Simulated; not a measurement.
# Relaxation around a Li interstitial in ZnS

A Li interstitial in ZnS, a crystal with space group F4̄3m: charge state +1, in a supercell of 55 atoms. The atoms were relaxed with r²SCAN.

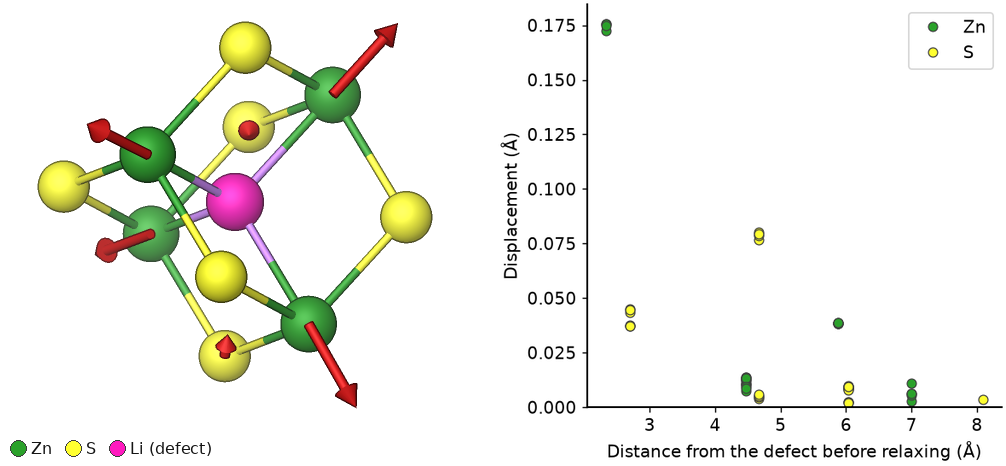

Left: the surroundings of the defect before relaxing, with arrows 9 times as long as the displacements. Right: how far each other atom moves.

The nearest neighbours of the Li atom are four Zn. Their distance from it grows from 2.33 to 2.51 Å on average. The largest displacement of another atom is 0.18 Å; beyond 5.7 Å, half the shortest distance between a defect and its periodic image, no atom moves by more than 0.04 Å.

Measured cost: 2.5 min on 4 threads of Arm Neoverse V1, shared host (relaxation of atoms, r2SCAN, LiZn27S27, 55 atoms, charge +1, k-mesh 1×1×1, cutoff 500 eV).
